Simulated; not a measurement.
# Moving the knobs of a GW run on LiNbO3 (R3c)

A base run on LiNbO3 (R3c), then changed inputs.

Main program and level: unnamed code; G0W0 on PBE, plane waves, PAW.

## (1) Starting point

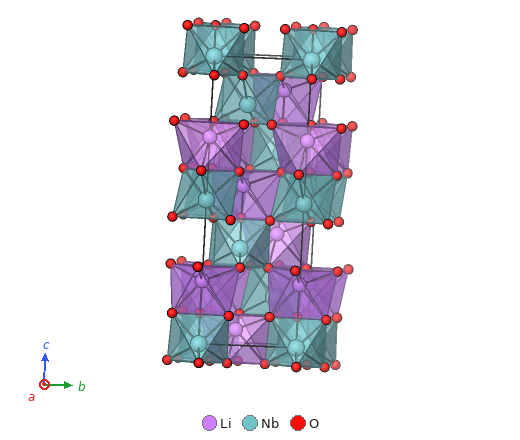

The cell as given, slightly off an axis (lithium purple, niobium teal, oxygen red). This picture shows the conventional cell, with its axes. Some periodic images of atoms are drawn too.

The cell and positions come from the Crystallography Open Database and are kept as given unless a step says otherwise. The default PAW set here is soft_2. Its files were made with PBE.

## (2) The base run: 2×2×2 mesh, 226 empty bands, screening to 96 eV

G0W0 replaces the xc potential by the self-energy, built once from these orbitals. Only a window of levels is corrected, while the sums run over the empty bands that the input names.

The input, input.yaml:

```yaml
crystal:
  lattice:
    - [2.5758, 1.4871388234, 4.623]
    - [-2.5758, 1.4871388234, 4.623]
    - [0.0, -2.9742776468, 4.623]
  atoms:
    - { symbol: Li, position: [0.2815, 0.2815, 0.2815] }
    - { symbol: Li, position: [0.7815, 0.7815, 0.7815] }
    - { symbol: Nb, position: [5.5e-05, 5.5e-05, 5.5e-05] }
    - { symbol: Nb, position: [0.500055, 0.500055, 0.500055] }
    - { symbol: O, position: [0.11231, 0.35836, 0.71959] }
    - { symbol: O, position: [0.71959, 0.11231, 0.35836] }
    - { symbol: O, position: [0.35836, 0.71959, 0.11231] }
    - { symbol: O, position: [0.21959, 0.85836, 0.61231] }
    - { symbol: O, position: [0.85836, 0.61231, 0.21959] }
    - { symbol: O, position: [0.61231, 0.21959, 0.85836] }
kpoints:
  mp_grid: { grid: [2, 2, 2] }
hamiltonian:
  xc: pbe
scf:
  occupations: { method: fixed }
gw:
  n_empty_bands: 226
  ecut_chi: 96
  qp_bands: [v3, c3]
  qp_kpoints: band_edges
  screening: { model: contour_deformation }
```

Command:

```console
dft run input.yaml --threads 3 --pin off --max-ram 92160MiB --backend cuda --events-out ev --progress --plain --runs-dir out --devices 1 --max-vram 13GiB
```

Numbers of over 12 decimals in the logs are rounded to 6 here.

Output:

```text
GPUs: using 1 of 1 available (devices: 1).
Engine: dft, x86_64-unknown-linux-gnu
Pseudopotentials: kind: paw
Pseudopotential: Li, paw, valence charge 3, recommended cutoff 420 eV (normal), Li.paw
Pseudopotential: Nb, paw, valence charge 13, recommended cutoff 420 eV (normal), Nb.paw
Pseudopotential: O, paw, valence charge 6, recommended cutoff 420 eV (normal), O.paw
Functional definition: PBE
  parameter kappa = 0.804
  parameter beta = 0.066725
  exchange = pbe_x(kappa = kappa, mu = beta*pi^2/3)
  correlation = pbe_c(beta = beta)
concurrent solve slots: 2 of 3 are kept, ahead of what memory takes: no pass of the eigensolver takes more rounds on 2
device memory: the entry about to start is reckoned to put 1.7 GiB on a device that reports 48.6 GiB free (of which the cap on the GPU budget leaves the run 13.0 GiB)
GPU FFT provider: cuFFT
GPU libraries: cuBLAS 13.8.2, cuFFT 12.4.0, cuSOLVER 12.3.4
Crystal: 10 atoms, lattice volume = 106.252 Å³
Basis set: ecut = 420 eV, 2091 PW (Γ)
Bands: 44, of which v1, the nominal top of the filled ones, is band 34 counted from 1 (33 counted from 0)
Symmetry: 6 space group operations
Space group: R3c (ITA 161), of the structure as read, at distance tolerance 4.7e-5 Å
k-points: 4 of 8
Non-local potential: Li, projectors of the file, l = 0: 3, l = 1: 2, l = 2: 1
Non-local potential: Nb, projectors of the file, l = 0: 3, l = 1: 2, l = 2: 2, l = 3: 1
Non-local potential: O, projectors of the file, l = 0: 2, l = 1: 2, l = 2: 1
PAW form: soft (Blöchl's): semilocal exchange-correlation on the pseudo side does not see the compensation charge
PAW one-centre angular grid: Li, 110 points (default); XC on 64 Gauss nodes
PAW one-centre angular grid: Nb, 590 points (default); XC on 64 Gauss nodes
PAW one-centre angular grid: O, 110 points (default); XC on 64 Gauss nodes
Initial density: superposition of atomic densities (neutral atoms: chi_scale 0, normalization atom), corrected by the library's trained network
Initial wavefunctions: pseudopotential atomic-orbital guess
GPU buffer pool allocated for 64000 grid points (all kernels)
GPU transforms: local potential and band sums: pruned to the plane-wave sphere, on 40×40×40
Functional: x = pbe(κ = 0.804, μ = 0.219515), c = pbe(β = 0.066725)
SCF iter   1: F=—  HF=-12929.393878 eV  |F-HF|=—  |Δ(HF+E_count)|=         —  Δρ=1.74e-3  dr2=9.71e-4  ethr=1.77e-3  ⟨swp⟩=4.8  Hψ=620  notcnv=0  defer=29
preconditioner: auto → Resta (q_TF=auto, 2.533 Å⁻¹)  ε∞=5.5  [insulator: Δε(μ)=3.614 eV  Ē_g=11.741 eV  n_scr=26 (ndim 8)  ℏωp=25.0 eV  f_vac=0.019  ε∞_Penn≈5.5]
SCF iter   2: F=—  HF=-12929.395107 eV  |F-HF|=—  |Δ(HF+E_count)|=   1.23e-3  Δρ=9.48e-4  dr2=2.83e-4  ethr=1.43e-6  ⟨swp⟩=2.0  Hψ=321  notcnv=0  defer=32
[...]
device memory: the entry about to start is reckoned to put 0.7 GiB on a device that reports 48.4 GiB free (of which the cap on the GPU budget leaves the run 13.0 GiB)
NSCF: frozen V_eff on 1 k-points
device memory: the entry about to start is reckoned to put 0.7 GiB on a device that reports 48.4 GiB free (of which the cap on the GPU budget leaves the run 13.0 GiB)
NSCF: frozen V_eff on 1 k-points
SCF converged after 7 iterations
Free energy (F): -12929.395850 eV
Harris-Foulkes:  -12929.395850 eV  (|F-HF|=6.04e-9)
Internal energy: -12929.395850 eV  (E = F + TS)
E sigma→0 (E₀):  -12929.395850 eV
Fermi energy:    7.262758 eV
--- Per-component energies (eV) ---
  E_band       = -522.431380
  E_kinetic    = 1888.537908
  E_local      = -4295.333150  (includes V_loc(G=0)·N_el)
  E_nonlocal   = 450.293487
  E_hartree    = 1453.833572
  E_xc         = -818.460971
  E_vxc        = -1022.331002  (∫ρ·V_xc dr)
  E_paw        = -7134.367134  (= ΣΔE_a)
  E_vpaw       = -451.281922  (= ΣTr[D̂ρ^β])
  E_aug_tail   = 0.014768  (compensation charges beyond the density's cutoff)
  E_ewald      = -4473.914330
  E_smearing   = -0.000000  (= −TS)
  E_closure    = -0.000000  (closes the sum)
  Σ components = -12929.395850   (vs F -12929.395850, Δ=0.00e0)
--- Band table (eV) ---
  k-point 0: bands = [... 30 lower, 6.5738, 6.7928, 7.2628, 7.2628, 10.8702, 10.8702, 11.3393, 12.4531, ... 6 higher]
  k-point 1: bands = [... 30 lower, 6.9742, 6.9742, 7.0491, 7.0491, 11.1773, 11.1773, 12.0016, 12.0016, ... 6 higher]
  k-point 2: bands = [... 30 lower, 6.5604, 6.6244, 6.7978, 7.0790, 10.9593, 11.4465, 11.8968, 11.9442, ... 6 higher]
  k-point 3: bands = [... 30 lower, 6.9511, 6.9511, 6.9511, 6.9511, 11.9242, 11.9242, 12.1242, 12.1242, ... 6 higher]
--- G₀W₀: contour deformation, 6 samples at zero and on the imaginary axis and 1 off it, 8 q-points, 226 empty bands' worth ---
  eigenvalues of the whole cell's RPA ε∞ on this k-mesh (on a slab, of 1 + 4πα/V) = 5.2416, 5.2416, 5.2753; static W/v taken at q = 0 is 0.190394
  gw.qp_kpoints: band_edges: 4 of 4 stored k-points solved, in 1 pass; an edge of the gap read off the rows below is read off those points alone
    ik  band        ε_KS         Σx   Σc(E_QP)       V_xc       Z   E_QP_lin       E_QP  E_QP is
     0    32      6.7928   -26.0545     5.0346   -20.5720  0.7338     6.3412     6.3449  root
     0    33      7.2628   -25.9173     4.8736   -20.6770  0.7333     6.8938     6.8961  root
     0    34      7.2628   -25.9173     4.8736   -20.6770  0.7333     6.8938     6.8961  root
     0    35     10.8702   -13.6130    -4.8959   -19.6736  0.7742    12.0546    12.0348  root
     0    36     10.8702   -13.6130    -4.8959   -19.6736  0.7742    12.0546    12.0348  root
     0    37     11.3393   -13.8972    -4.8518   -19.9121  0.7678    12.5236    12.5023  root
     1    32      6.9742   -25.8924     4.8970   -20.5906  0.7332     6.5666     6.5695  root
     1    33      7.0491   -25.8078     4.8998   -20.5020  0.7321     6.6401     6.6431  root
[...]
3    34      6.9511   -25.6689     4.8860   -20.3738  0.7311     6.5390     6.5420  root
     3    35     11.9242   -13.7806    -5.2347   -20.2092  0.7604    13.1437    13.1180  root
     3    36     11.9242   -13.7806    -5.2347   -20.2092  0.7604    13.1437    13.1180  root
     3    37     12.1242   -14.6846    -5.1332   -21.1013  0.7555    13.4388    13.4078  root
```

It took 15 s on 1 × NVIDIA H100 80GB HBM3 (shared by 6 runs) with 3 threads of AMD EPYC 7R13 (Zen 3), shared host; peak memory 1.1 GiB; 13 s of CPU time.

In the SCF lines HF is the Harris–Foulkes energy and dr2 the Hartree energy of the density residual, in eV; the loop may stop once dr2 is under the threshold and the program's other checks hold. Hψ counts applications of the Hamiltonian.

This step gave:

| Quantity | Value |
| --- | --- |
| bands summed | 260 |
| RPA ε∞ on this mesh (eigenvalues) | 5.242, 5.242, 5.275 |
| plane waves in the screening matrix | 211 |
| q-points in the mesh | 8 |
| G0W0 gap on the mesh | 5.139 eV |
| k of the valence top | 0, 0, 0 |
| k of the conduction bottom | 0, 0, 0 |
| starting gap on the mesh | 3.607 eV |
| Z at the valence top | 0.7333 |
| Z at the conduction bottom | 0.7742 |
| least direct G0W0 gap on the computed points | 5.139 eV |

The gap on the mesh goes from 3.61 eV to 5.14 eV, a correction of +1.53 eV. Between the two edge states, bare exchange in place of the xc potential would open the gap by 11.30 eV, and correlation takes back 9.77 eV.

## (3) Variant: wavefunction cutoff

Edit input.yaml of step 2 so:

```diff
@@ -23,4 +23,4 @@
 gw:
-  n_empty_bands: 226
-  ecut_chi: 96
+  n_empty_bands: 241
+  ecut_chi: 100
   qp_bands: [v3, c3]
@@ -28 +28,3 @@
   screening: { model: contour_deformation }
+basis:
+  ecutwfc: 350
```

Output:

```text
Warning: basis.ecutwfc = 350 eV is below the records' recommended 420 eV, and the density's cutoff is lower with it unless basis.ecutrho_ratio is high enough to keep the records' density cutoff: compare with a run at a higher cutoff
GPUs: using 1 of 1 available (devices: 1).
[...]
GPU FFT provider: cuFFT
GPU libraries: cuBLAS 13.8.2, cuFFT 12.4.0, cuSOLVER 12.3.4
Crystal: 10 atoms, lattice volume = 106.252 Å³
Basis set: ecut = 350 eV, 1593 PW (Γ)
Bands: 44, of which v1, the nominal top of the filled ones, is band 34 counted from 1 (33 counted from 0)
[... 1 set-up line as in the run before ...]
[...]
k-points: 4 of 8
[...]
GPU buffer pool allocated for 46656 grid points (all kernels)
[...]
SCF iter   1: F=—  HF=-12928.854818 eV  |F-HF|=—  |Δ(HF+E_count)|=         —  Δρ=5.88e-3  dr2=6.88e-3  ethr=1.77e-3  ⟨swp⟩=4.5  Hψ=602  notcnv=0  defer=25
[...]
SCF iter   7: F=-12928.863016 eV  HF=-12928.863016 eV  |F-HF|=8.86e-9  |Δ(HF+E_count)|=   9.92e-8  Δρ=2.02e-6  dr2=5.19e-9  ethr=1.47e-10  ⟨swp⟩=9.0  Hψ=587  notcnv=0
SCF 1 converged in 7 iterations: F = -12928.863016 eV  dr2 = 5.19e-9
[...]
NSCF: frozen V_eff on 4 k-points
[...]
G₀W₀ screening: q 1/4
[... further progress lines ...]
[...]
SCF converged after 7 iterations
Free energy (F): -12928.863016 eV
[...]
Internal energy: -12928.863016 eV  (E = F + TS)
E sigma→0 (E₀):  -12928.863016 eV
Fermi energy:    7.260822 eV
[...]
--- Band table (eV) ---
  k-point 0: bands = [... 30 lower, 6.5714, 6.7901, 7.2608, 7.2608, 10.8673, 10.8673, 11.3357, 12.4482, ... 6 higher]
  k-point 1: bands = [... 30 lower, 6.9742, 6.9742, 7.0481, 7.0481, 11.1748, 11.1748, 11.9995, 11.9995, ... 6 higher]
  k-point 2: bands = [... 30 lower, 6.5595, 6.6236, 6.8009, 7.0794, 10.9563, 11.4432, 11.8934, 11.9422, ... 6 higher]
  k-point 3: bands = [... 30 lower, 6.9508, 6.9508, 6.9508, 6.9508, 11.9208, 11.9208, 12.1208, 12.1208, ... 6 higher]
[...]
bands read: the sum over 275 bands ends inside a degenerate multiplet in 2 slots, whose members it reads at an even weight; the widest, k=3: bands 273 to 276 (counted from 1) at 3/4 each
[...]
0    32      6.7901   -26.0452     5.0203   -20.5547  0.7335     6.3158     6.3199  root
     0    33      7.2608   -25.9053     4.8587   -20.6568  0.7329     6.8684     6.8710  root
     0    34      7.2608   -25.9053     4.8587   -20.6568  0.7329     6.8684     6.8710  root
     0    35     10.8673   -13.6094    -4.9083   -19.6689  0.7739    12.0378    12.0185  root
     0    36     10.8673   -13.6094    -4.9083   -19.6689  0.7739    12.0378    12.0185  root
     0    37     11.3357   -13.8931    -4.8692   -19.9068  0.7675    12.5007    12.4801  root
     1    32      6.9742   -25.8780     4.8827   -20.5677  0.7328     6.5433     6.5466  root
     1    33      7.0481   -25.7966     4.8861   -20.4819  0.7317     6.6162     6.6195  root
[...]
3    34      6.9508   -25.6559     4.8715   -20.3517  0.7307     6.5146     6.5181  root
     3    35     11.9208   -13.7775    -5.2516   -20.2043  0.7601    13.1209    13.0960  root
     3    36     11.9208   -13.7775    -5.2516   -20.2043  0.7601    13.1209    13.0960  root
     3    37     12.1208   -14.6794    -5.1455   -21.0937  0.7552    13.4199    13.3896  root
```

It took 14 s on 1 × NVIDIA H100 80GB HBM3 (shared by 6 runs) with 3 threads; peak memory 1.1 GiB; 6.5 s of CPU time.

The G0W0 gap on the mesh is 5.147 eV.

Against the base:

```csv
setting,base,variant
empty bands,226,241
screening cutoff (eV),96,100
typed cutoff,-,350
```

```csv
quantity,variant,base
starting gap on the mesh,3.606,3.607
G0W0 gap on the mesh,5.147,5.139
least direct G0W0 gap on the computed points,5.147,5.139
Z at the valence top,0.733,0.733
Z at the conduction bottom,0.774,0.774
```

## (4) Variant: accuracy level

Edit input.yaml of step 3 so:

```diff
@@ -28,3 +28,2 @@
   screening: { model: contour_deformation }
-basis:
-  ecutwfc: 350
+accuracy: high
```

Output:

```text
GPUs: using 1 of 1 available (devices: 1).
[...]
GPU FFT provider: cuFFT
GPU libraries: cuBLAS 13.8.2, cuFFT 12.4.0, cuSOLVER 12.3.4
Crystal: 10 atoms, lattice volume = 106.252 Å³
Basis set: ecut = 420 eV, 2091 PW (Γ)
Bands: 44, of which v1, the nominal top of the filled ones, is band 34 counted from 1 (33 counted from 0)
[... 1 set-up line as in the run before ...]
[...]
k-points: 4 of 8
[...]
GPU buffer pool allocated for 91125 grid points (all kernels)
[...]
SCF iter   1: F=—  HF=-12929.393894 eV  |F-HF|=—  |Δ(HF+E_count)|=         —  Δρ=1.74e-3  dr2=9.71e-4  ethr=1.77e-3  ⟨swp⟩=4.8  Hψ=620  notcnv=0  defer=29
[...]
SCF iter   7: F=-12929.395865 eV  HF=-12929.395865 eV  |F-HF|=6.05e-9  |Δ(HF+E_count)|=   1.00e-7  Δρ=2.46e-6  dr2=5.66e-9  ethr=1.47e-10  ⟨swp⟩=9.0  Hψ=585  notcnv=0
SCF 1 converged in 7 iterations: F = -12929.395865 eV  dr2 = 5.66e-9
[...]
G₀W₀ screening: q 1/4
[... further progress lines ...]
[...]
SCF converged after 7 iterations
Free energy (F): -12929.395865 eV
[...]
Internal energy: -12929.395865 eV  (E = F + TS)
E sigma→0 (E₀):  -12929.395865 eV
Fermi energy:    7.262749 eV
[...]
--- Band table (eV) ---
  k-point 0: bands = [... 30 lower, 6.5738, 6.7928, 7.2627, 7.2627, 10.8702, 10.8702, 11.3393, 12.4531, ... 6 higher]
  k-point 1: bands = [... 30 lower, 6.9742, 6.9742, 7.0491, 7.0491, 11.1773, 11.1773, 12.0016, 12.0016, ... 6 higher]
  k-point 2: bands = [... 30 lower, 6.5604, 6.6244, 6.7978, 7.0790, 10.9593, 11.4465, 11.8968, 11.9442, ... 6 higher]
  k-point 3: bands = [... 30 lower, 6.9511, 6.9511, 6.9511, 6.9511, 11.9242, 11.9242, 12.1242, 12.1242, ... 6 higher]
[...]
0    32      6.7928   -26.0545     5.0148   -20.5720  0.7336     6.3211     6.3251  root
     0    33      7.2627   -25.9173     4.8537   -20.6770  0.7330     6.8736     6.8761  root
     0    34      7.2627   -25.9173     4.8537   -20.6770  0.7330     6.8736     6.8761  root
     0    35     10.8702   -13.6130    -4.9152   -19.6736  0.7739    12.0344    12.0155  root
     0    36     10.8702   -13.6130    -4.9152   -19.6736  0.7739    12.0344    12.0155  root
     0    37     11.3393   -13.8972    -4.8756   -19.9121  0.7675    12.4985    12.4784  root
     1    32      6.9742   -25.8924     4.8782   -20.5906  0.7328     6.5474     6.5506  root
     1    33      7.0491   -25.8078     4.8806   -20.5020  0.7317     6.6206     6.6239  root
[...]
3    34      6.9511   -25.6689     4.8662   -20.3738  0.7308     6.5190     6.5223  root
     3    35     11.9242   -13.7806    -5.2587   -20.2091  0.7601    13.1184    13.0940  root
     3    36     11.9242   -13.7806    -5.2587   -20.2091  0.7601    13.1184    13.0940  root
     3    37     12.1242   -14.6846    -5.1532   -21.1013  0.7552    13.4173    13.3877  root
```

Elapsed: 10 s, on 1 × NVIDIA H100 80GB HBM3 (shared by 6 runs) with 3 threads; peak memory 1.1 GiB.

The G0W0 gap on the mesh is 5.139 eV.

Against the base:

```csv
setting,base,variant
empty bands,226,241
screening cutoff (eV),96,100
accuracy,-,high
```

```csv
quantity,variant,base
starting gap on the mesh,3.607,3.607
G0W0 gap on the mesh,5.139,5.139
least direct G0W0 gap on the computed points,5.139,5.139
Z at the valence top,0.733,0.733
Z at the conduction bottom,0.774,0.774
```

## (5) Results

| Item | Value |
| --- | --- |
| base | 5.14 eV, 15 s |
| wavefunction cutoff | 5.15 eV, 14 s |
| accuracy level | 5.14 eV, 10 s |

Wavefunction cutoff: the gap moves by +0.01 eV (the plane-wave cutoff goes from 420 to 350 eV). The variant differs from the base in empty bands, screening cutoff and typed cutoff together, so the change can't be laid to one of them. Accuracy level: the gap moves by +0.001 eV. The variant differs from the base in empty bands, screening cutoff and accuracy together, so the change can't be laid to one of them. All runs here use a coarse mesh and modest cutoffs; they test settings and are not final values. The 2×2×2 mesh is coarse for this cell (its supercell is 11 Å along the shortest edge). The RPA ε∞ on it, from the PBE start, is 5.24 and 5.28; such meshes misread the long-range screening, most where the gap is narrow. The many-body steps are scalar-relativistic: spin-orbit coupling is not in them.

[Paths, hosts, dates, memory and timing lines, banners, echoed tables and standing remarks are left out of the program output.]

[Logs are printed without paths, hosts, clocks, repeated set-up lines and the standing remarks that a program may print on its own settings, such as how far it seeks lower states.]

[Runs of the session that timed out or met a known fault of the program may be left out.]

[Cells called generated may have been cut or substituted from an entry of the Crystallography Open Database or the Materials Project.]

[Hosts, paths, dates, database ids (printed as entryN), source tags and the programs' standing remarks are cut or masked in the printed files.]
